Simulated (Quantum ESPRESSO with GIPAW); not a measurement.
# CaZnF₄: ¹⁹F shift tensor and powder pattern

CaZnF₄ in the tetragonal space group I4₁/a. The magnetic shielding tensors come from a GIPAW calculation (PBEsol, Quantum ESPRESSO), after the atoms had been relaxed in the given cell. The plot shows what the F site would give in a powder that doesn't spin, from the shielding tensor alone; couplings to other nuclei are left out, and 1.3 ppm of broadening is added. No reference line is used, so all values count from the isotropic shift.

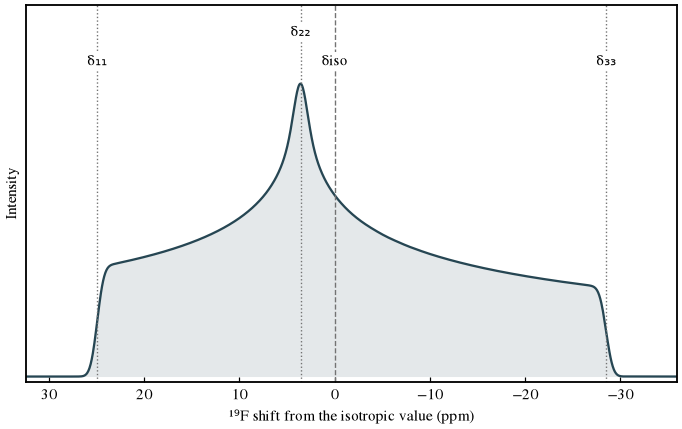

Each F atom has one Zn and two Ca at 1.93 to 2.38 Å. The pattern's two ends give δ₁₁ = 24.9 ppm and δ₃₃ = −28.5 ppm, its peak δ₂₂ = 3.6 ppm. The span is 53.4 ppm. Fast spinning at the magic angle would gather all this into one line at zero, the mean of the three.

Measured cost of this study's runs, whether or not they are used above (PBEsol, CaZnF4, 12 atoms, k-mesh 4×4×4, cutoff 55 Ry), all on 4 MPI ranks of Arm Neoverse V2, shared host:

| program | run | wall time |
| --- | --- | --- |
| Quantum ESPRESSO's pw.x | SCF | 91 s |
| Quantum ESPRESSO's gipaw.x | NMR shieldings | 25 min |

Each time is that of one step. Some steps read the files of earlier runs, which need not all be listed here.

[This study's Quantum ESPRESSO runs used a patched development version (8.0dev).]
